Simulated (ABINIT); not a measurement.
# BiTeI: electron bands

BiTeI, trigonal, space group P3m1 (No. 156), with a = 4.339 Å and c = 6.854 Å. The plot shows bands computed with LDA in ABINIT (a plane-wave cutoff of 1061 eV). Dots are the computed points. Zero is the top of the valence band.

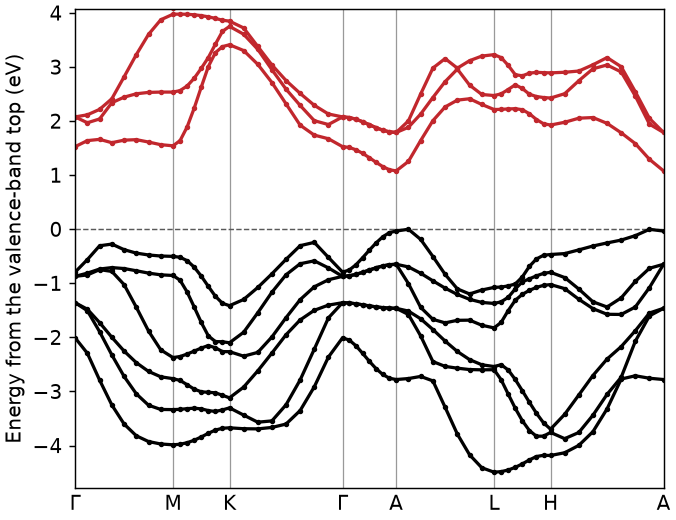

**Where on the path is the highest filled state?** Between A and L (about 12 % of the way from A). Another maximum, between A and H (about 12 % of the way from A), lies only 2 meV lower.

**Where does the lowest empty state lie?** At A.

**Is the gap on this path direct, and how large is it?** Indirect, 1.08 eV; the smallest vertical gap is 1.11 eV.

Gaps from LDA tend to fall short of measured ones, often by a third or more. The run leaves out spin–orbit coupling, which for Bi and I splits and shifts bands noticeably.

Measured cost of this study's runs, whether or not they are used above (ABINIT, LDA, BiTeI, 3 atoms, cutoff 39 Ha), all on 8 MPI ranks of Arm Neoverse N1, shared host:

| run | k-mesh | wall time |
| --- | --- | --- |
| SCF | 6×6×4 | 2 min |
| bands | – | 2.2 min |

Each time is that of one step. Some steps read the files of earlier runs, which need not all be listed here.
